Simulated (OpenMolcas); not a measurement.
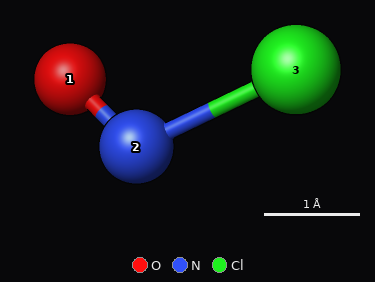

The structure as given in the input (ball-and-stick view, seen at a tilt; atoms are numbered from 1 in the order of the input).

**Single-point calculation of NClO (charge +1)**

The run: single-point calculation of NClO (nitrosyl chloride), charge +1, multiplicity 2. Method and program: PBE0/STO-3G, UKS (OpenMolcas 26.06).

The geometry is that of the parent species in another charge or spin state. The geometry comes from this level: PBE0-D4/def2-TZVP.

### The input
```
* ClNO Kohn-Sham DFT
>>> EXPORT MOLCAS_PRINT=2
&GATEWAY
BASLIB = $CurrDir
COORD = input.xyz
BASIS = STO-3G
GROUP = NoSym
&SEWARD
GRIDINPUT
Grid=UltraFine
End of Grid
&SCF
UHF
CHARGE = 1
SPIN = 2
KSDFT = PBE0
THRESHOLDS = 1e-10 1e-07 1e-07 1e-05
PRORBITALS = 1 1
```

### File input.xyz
```
3

O      1.000080    -0.338330     0.513880
N      0.052050    -0.599550    -0.035840
Cl    -1.052130     0.937900    -0.478040
```

Run on 1 thread of AMD EPYC (Zen 4), 64 GiB of memory available, shared host.

Run as:
```bash
export MOLCAS_MEM=1860
pymolcas test.inp > test.log
```

### The program's output
```
--- Start Module: gateway ---

                                              &GATEWAY

                       available to each process: 1.9 GB of memory, 1 thread

 Basis Set     1 Label: O.STO-3G
 Basis set is read from library:.
 basistype.tbl is not found

 Basis Set     2 Label: N.STO-3G
 Basis set is read from library:.
 basistype.tbl is not found

 Basis Set     3 Label: CL.STO-3G
 Basis set is read from library:.
 basistype.tbl is not found

++    Symmetry information:
      ---------------------

                    Character Table for C1

                             E
                    a        1  x, y, xy, Rz, z, xz, Ry, yz, Rx, I
--

++    Basis set information:
      ----------------------

      Basis set label: O.STO-3G.........

      Electronic valence basis set:
      ------------------
      Associated Effective Charge   8.000000 au
      Associated Actual Charge      8.000000 au
      Nuclear Model: Point charge

      Shell  nPrim  nBasis  Cartesian Spherical Contaminant
         s       6       2        X
         p       3       1        X

      Basis set label: N.STO-3G.........

      Electronic valence basis set:
      ------------------
      Associated Effective Charge   7.000000 au
      Associated Actual Charge      7.000000 au
      Nuclear Model: Point charge

      Shell  nPrim  nBasis  Cartesian Spherical Contaminant
         s       6       2        X
         p       3       1        X

      Basis set label: CL.STO-3G.........

      Electronic valence basis set:
      ------------------
      Associated Effective Charge  17.000000 au
      Associated Actual Charge     17.000000 au
      Nuclear Model: Point charge

      Shell  nPrim  nBasis  Cartesian Spherical Contaminant
         s       9       3        X
         p       6       2        X
--

++    Molecular structure info:
      -------------------------

                    ************************************************
                    **** Cartesian Coordinates / bohr, angstrom ****
                    ************************************************

     Center  Label                x              y              z                     x              y              z
        1      O1               1.889877      -0.639351       0.971092              1.000080      -0.338330       0.513880
        2      N2               0.098360      -1.132985      -0.067728              0.052050      -0.599550      -0.035840
        3      CL3             -1.988238       1.772374      -0.903365             -1.052130       0.937900      -0.478040

                    ***************************************
                    *    InterNuclear Distances / bohr    *
                    ***************************************

               1 O1            2 N2            3 CL3
    1 O1       0.000000
    2 N2       2.128933        0.000000
    3 CL3      4.936576        3.673322        0.000000

                    *******************************************
                    *    InterNuclear Distances / angstrom    *
                    *******************************************

               1 O1            2 N2            3 CL3
    1 O1       0.000000
    2 N2       1.126583        0.000000
    3 CL3      2.612324        1.943838        0.000000
--

            Nuclear Potential Energy             86.24946244 au

--- Stop Module: gateway /rc=_RC_ALL_IS_WELL_ ---

--- Start Module: seward ---

                                              &SEWARD

                       available to each process: 1.9 GB of memory, 1 thread

               SEWARD will generate:
                  Multipole Moment integrals up to order  2
                  Kinetic Energy integrals
                  Nuclear Attraction integrals (point charge)
                  One-Electron Hamiltonian integrals
                  Velocity integrals
                  Orbital angular momentum around ( -0.5837   0.5524  -0.2618 )
                  Velocity quadrupole around ( -0.5837   0.5524  -0.2618 )
                  Two-Electron Repulsion integrals

                   Integrals are discarded if absolute value <: 1.00E-14
                   Integral cutoff threshold is set to       <: 1.00E-16

            Nuclear Potential Energy             86.24946244 au

      Basis set specifications :
      Symmetry species         a
      Basis functions           19

--- Stop Module: seward /rc=_RC_ALL_IS_WELL_ ---

--- Start Module: scf ---

                                                &SCF

                       available to each process: 1.9 GB of memory, 1 thread

++    Input section:
      --------------

      Header of the integral files:

      Cartesian coordinates in angstrom:
      -----------------------------------------------------
      No.  Label        X            Y            Z
      -----------------------------------------------------
       1   O1         1.00008000  -0.33833000   0.51388000
       2   N2         0.05205000  -0.59955000  -0.03584000
       3   CL3       -1.05213000   0.93790000  -0.47804000
      -----------------------------------------------------
      Nuclear repulsion energy =   86.24946244
--

++    Orbital specifications:
      -----------------------

      Symmetry species               1
                                     a
      Frozen orbitals                0
      Start temperature = 0.500
      End temperature   = 0.010
      Temperature Factor= 0.460
      Deleted orbitals               0
      Total number of orbitals      19
      Number of basis functions     19
--

      Molecular charge                           1.000

      Numerical integration parameters
      --------------------------------
      Radial quadrature type:                         MHL
      Size of radial grid:                            99
      Lebedev angular grid:                           41
      Angular grid pruned with the crowding factor:  1.00E+10
                                 and fading factor:  1.00E+01
      Screening threshold for integral computation:   1.00E-11
      Radial quadrature accuracy:                     1.00E-25
      Maximum batch size:                             128
      AO values are stored on disk
      The same grid will be used for all iterations.

      DFT functional specifications
      -----------------------------
      Using Libxc version: 6.2.2
      Please cite the following reference:
      S. Lehtola, C. Steigemann, M. J.T. Oliveira, and M. A.L. Marques.,  SoftwareX 7, 1–5 (2018) doi:10.1016/j.softx.2017.11.002

      * PBEH (PBE0)

++    Optimization specifications:
      ----------------------------

      SCF Algorithm: Conventional USCF
      D(i)-D(i-1) density differences are used
      Number of density matrices in core                 5
      Maximum number of NDDO SCF iterations            400
      Maximum number of HF SCF iterations              400
      Threshold for SCF energy change             1.00E-10
      Threshold for density matrix                1.00E-07
      Threshold for Fock matrix                   1.00E-07
      Threshold for linear dependence             1.00E-09
      Threshold at which DIIS is turned on        1.50E-01
      Maximum depth in the DIIS procedure                5
      Maximum depth in the BFGS Hessian update          30
      Threshold at which QNR/C2DIIS is turned on  7.50E-02
      Threshold for Norm(delta) (QNR/C2DIIS)      1.00E-05
      All orbitals punched on: UHFORB
--

      Input vectors read from INPORB
      Orbital file label: *Guess orbitals

++ Convergence information
                               UHF PBE0       iterations: Energy and convergence statistics

Iter     Tot. PBE0       One-elec.       Two-elec.     Energy      Max Dij or  Max Fij      DNorm      TNorm      AccCon     Time
         Energy          Energy          Energy        Change      Delta Norm                                                in Sec.
   1  -580.171451599  -994.617799888   328.196885847   0.00E+00    1.00E-01*   5.73E-01*    9.46E+00   9.93E+01   None         0.
   2  -581.505717273  -996.330562518   328.575382804  -1.33E+00*   4.56E-01*   2.93E-01*    5.15E+00   9.99E+01   EDIIS        0.
   3  -579.029862122  -992.600596937   327.321272373   2.48E+00*   1.04E-01*   2.46E-01*    4.03E+00   9.83E+01   EDIIS        0.
   4  -582.568154877  -994.942136467   326.124519148  -3.54E+00*   5.92E-02*   1.33E-02*    2.52E+00   9.93E+01   EDIIS        0.
   5  -582.643848062  -995.288508466   326.395197962  -7.57E-02*   5.79E-01*   6.17E-02*    9.35E-01   9.94E+01   EDIIS        0.
   6  -582.481817461  -994.276791602   325.545511700   1.62E-01*   2.17E-01*   3.18E-02*    2.07E+00   9.90E+01   EDIIS        0.
   7  -582.687644293  -994.958818509   326.021711775  -2.06E-01*   1.35E-01*   2.63E-02*    1.07E+00   9.93E+01   EDIIS        0.
   8  -582.683102584  -995.184685602   326.252120577   4.54E-03*   6.41E-02*   1.60E-02*    5.58E-01   9.94E+01   EDIIS        0.

       Fermi aufbau procedure completed!
      nOcc(alpha)=   16
      nOcc(beta) =   15

   9  -582.693463559  -995.064252163   326.121326161  -1.04E-02*   1.10E-01*   8.24E-03*    1.71E-01   9.94E+01   c2DIIS       0.
  10  -582.692419299  -994.992756767   326.050875026   1.04E-03*   4.09E-02*   6.11E-03*    2.59E-01   9.93E+01   c2DIIS       0.
  11  -582.693988323  -995.047235417   326.103784652  -1.57E-03*   3.53E-02*   2.39E-03*    9.32E-02   9.94E+01   QNRc2DIIS    0.
  12  -582.694058377  -995.056908283   326.113387464  -7.01E-05*   1.20E-01*   2.22E-03*    6.23E-02   9.94E+01   QNRc2DIIS    0.
  13  -582.694169950  -995.062991144   326.119358752  -1.12E-04*   2.31E-02*   1.91E-03*    2.08E-01   9.94E+01   QNRc2DIIS    0.
  14  -582.694194160  -995.058504223   326.114847621  -2.42E-05*   1.46E-02*   1.72E-03*    3.78E-02   9.94E+01   QNRc2DIIS    0.
  15  -582.694217809  -995.062948246   326.119267995  -2.36E-05*   3.86E-02*   8.12E-04*    2.62E-02   9.94E+01   QNRc2DIIS    0.
  16  -582.694230936  -995.066747212   326.123053834  -1.31E-05*   6.34E-03*   1.92E-04*    6.47E-02   9.94E+01   QNRc2DIIS    0.
  17  -582.694231873  -995.068028117   326.124333802  -9.37E-07*   1.30E-03*   1.06E-04*    1.05E-02   9.94E+01   QNRc2DIIS    0.
  18  -582.694231959  -995.068029213   326.124334812  -8.58E-08*   7.33E-04*   3.79E-05*    1.98E-03   9.94E+01   QNRc2DIIS    0.
  19  -582.694231981  -995.067996370   326.124301947  -2.26E-08*   9.31E-05*   5.19E-06*    1.06E-03   9.94E+01   QNRc2DIIS    0.
  20  -582.694231982  -995.067971045   326.124276621  -4.10E-10*   1.04E-05*   9.12E-07*    1.48E-04   9.94E+01   QNRc2DIIS    0.
  21  -582.694231982  -995.067975413   326.124280989  -1.10E-11    3.70E-06    2.48E-07*    1.76E-05   9.94E+01   QNRc2DIIS    0.
  22  -582.694231982  -995.067974239   326.124279816  -1.48E-12    9.06E-07    8.19E-08     6.03E-06   9.94E+01   QNRc2DIIS    0.

       Convergence after  22 Iterations
--

 *****************************************************************************************************************************
 *                                             SCF/KS-DFT Program, Final results                                             *
 *                                                       Final Results                                                       *
 *****************************************************************************************************************************

::    Total KS-DFT energy                            -582.6942319818
      One-electron energy                            -995.0679742393
      Two-electron energy                             326.1242798157
      Nuclear repulsion energy                         86.2494624418
      Kinetic energy (interpolated)                   570.0828377259
      Virial theorem                                    1.0221220381
      Total spin, S(S+1)                                0.7647018394
      Total spin, S                                     0.5073240985
      Max non-diagonal density matrix element           0.0000004659
      Max non-diagonal Fock matrix element              0.0000000276

      All orbitals with orbital energies smaller than  E(LUMO)+0.5 are printed

++    Molecular orbitals:
      -------------------

      Title: UKS-DFT orbitals (alpha)

      Molecular orbitals for symmetry species 1: a

          Orbital            1         2         3         4         5         6         7         8         9        10
          Energy         -101.0965  -19.6928  -14.8955   -9.7780   -7.5363   -7.5147   -7.5119   -1.7167   -1.1747   -1.0256
          Occ. No.          1.0000    1.0000    1.0000    1.0000    1.0000    1.0000    1.0000    1.0000    1.0000    1.0000

          Orbital           11        12        13        14        15        16        17        18
          Energy           -0.9066   -0.8922   -0.8482   -0.6570   -0.6336   -0.6297   -0.4211   -0.3673
          Occ. No.          1.0000    1.0000    1.0000    1.0000    1.0000    1.0000    0.0000    0.0000

--

      All orbitals with orbital energies smaller than  E(LUMO)+0.5 are printed

++    Molecular orbitals:
      -------------------

      Title: UKS-DFT orbitals (beta)

      Molecular orbitals for symmetry species 1: a

          Orbital            1         2         3         4         5         6         7         8         9        10
          Energy         -101.0929  -19.6892  -14.8930   -9.7732   -7.5223   -7.5108   -7.5095   -1.7081   -1.1454   -1.0013
          Occ. No.          1.0000    1.0000    1.0000    1.0000    1.0000    1.0000    1.0000    1.0000    1.0000    1.0000

          Orbital           11        12        13        14        15        16        17        18
          Energy           -0.8874   -0.8778   -0.8255   -0.6182   -0.6110   -0.5007   -0.4146   -0.3340
          Occ. No.          1.0000    1.0000    1.0000    1.0000    1.0000    0.0000    0.0000    0.0000

--

++    Molecular charges:
      ------------------

      Mulliken charges per centre and basis function type
      ---------------------------------------------------

                            O1                      N2                      CL3
                     alpha        beta       alpha        beta       alpha        beta
      1s           1.9432      1.9406      1.8912      1.8511      2.9949      2.9960
      2px          0.6161      0.6196      0.4770      0.4943      1.8707      1.9046
      2pz          0.5967      0.5972      0.4670      0.4676      1.9461      1.9346
      2py          0.8028      0.6164      0.5398      0.4640      1.8545      1.1141
      Total        3.9588      3.7739      3.3751      3.2769      8.6662      7.9492
      Total              7.7327                  6.6519                 16.6154

      Charge            0.2673                  0.3481                  0.3846

      Total electronic charge=   31.000000

      Total            charge=    1.000000
--

++    Molecular orbitals:
      -------------------

      Title: Natural orbitals

      Molecular orbitals for symmetry species 1: a

          Orbital            1         2         3         4         5         6         7         8         9        10
          Energy         -101.0947  -19.6899  -14.8941   -9.7756   -7.5285   -7.5135   -7.5107   -1.5749   -1.1494   -1.0033
          Occ. No.          2.0000    2.0000    2.0000    2.0000    2.0000    2.0000    2.0000    2.0000    2.0000    2.0000

          Orbital           11        12        13        14        15        16        17        18        19
          Energy           -0.8878   -0.7896   -1.0149   -0.6278   -0.7047   -0.5765   -0.3506   -0.4179    0.1609
          Occ. No.          2.0000    2.0000    2.0000    1.9999    1.9928    1.0000    0.0072    0.0001    0.0000

--

++    Molecular properties:
      ---------------------

      Charge (e):
                      =    1.0000
      Dipole Moment (debye):
      Origin of the operator (angstrom)=   -0.3089    0.2923   -0.1385
                   X=  1.4012E+00               Y= -1.0527E+00               Z=  6.5775E-01           Total=  1.8720E+00
      Center of Charge (angstrom)
                     X=   -0.01715679               Y=    0.07313168               Z=   -0.00157585
      Quadrupole Moment (debye*angstrom):
      Origin of the operator (angstrom)=   -0.3089    0.2923   -0.1385
                  XX= -1.6737E+01              XY= -3.0164E+00              XZ=  1.1532E+00              YY= -1.6012E+01
                  YZ= -1.2929E+00              ZZ= -1.8927E+01
      In traceless form (debye*angstrom)
                  XX=  7.3249E-01              XY= -4.5245E+00              XZ=  1.7299E+00              YY=  1.8200E+00
                  YZ= -1.9393E+00              ZZ= -2.5525E+00
--

--- Stop Module: scf /rc=_RC_ALL_IS_WELL_ ---
--- Module scf spent 4 seconds ---

.##################.
.# Happy landing! #.
.##################.

    Timing: Wall=5.18 User=3.97 System=1.17
```

### Results in brief

- outcome: converged
- total energy: −582.694232 hartree
- basis functions: 19
- ⟨S²⟩: 0.765
- wall time: 5.4 s
- peak memory: 0.37 GiB
